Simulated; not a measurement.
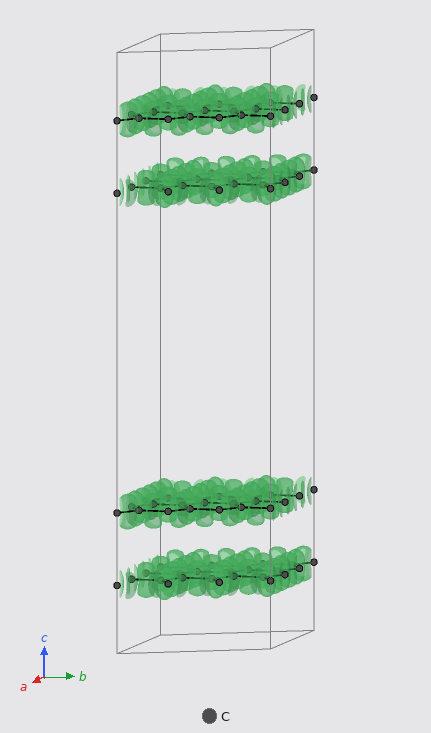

*C (slab). Isosurface of the ELF at 0.7 (green), seen slightly off an axis. Only the valence region is drawn (cores and ρ < 0.01 e/Å³ removed). Sticks mark near contacts.*

All numbers below come from Kohn-Sham DFT of a periodic cell, PBE, built-in PAW.

In a PAW calculation such maps are meaningful between the atoms, not at the nuclei.

```yaml
crystal:
  lattice:
    - [2.45623, 0.00000, 0.00000]
    - [-1.22811, 2.12716, 0.00000]
    - [0.00000, 0.00000, 42.53566]
  atoms:
    - { symbol: C, position: [0.00000, 0.00000, 0.17633] }
    - { symbol: C, position: [0.33333, 0.66667, 0.17632] }
    - { symbol: C, position: [0.00000, 0.00000, 0.25629] }
    - { symbol: C, position: [0.66667, 0.33333, 0.25630] }
    - { symbol: C, position: [0.00000, 0.00000, 0.74371] }
    - { symbol: C, position: [0.33333, 0.66667, 0.74370] }
    - { symbol: C, position: [0.00000, 0.00000, 0.82367] }
    - { symbol: C, position: [0.66667, 0.33333, 0.82368] }
```

### Identify the bonds, lone pairs and shells in this picture.

The ELF exceeds this value in twelve regions between bonded C–C atoms, counted in one cell of 8 atoms. Counts are for one cell; the picture repeats the cell along the surface. Along the contacts the grid gives the following. C–C (1.42 Å): the ELF peaks at about 0.95 between the atoms.

Run time: the PBE single point behind this (8 atoms in its input) needed 4.4 s of wall time on 4 threads of Arm Neoverse V1, with a peak memory of 0.49 GiB. Launch command: `dft run input.yaml --threads 4 --pin off --max-ram 11264MiB --backend cpu --events-out ev --progress --plain --runs-dir out`. The host was shared with other jobs. The program was a development build.
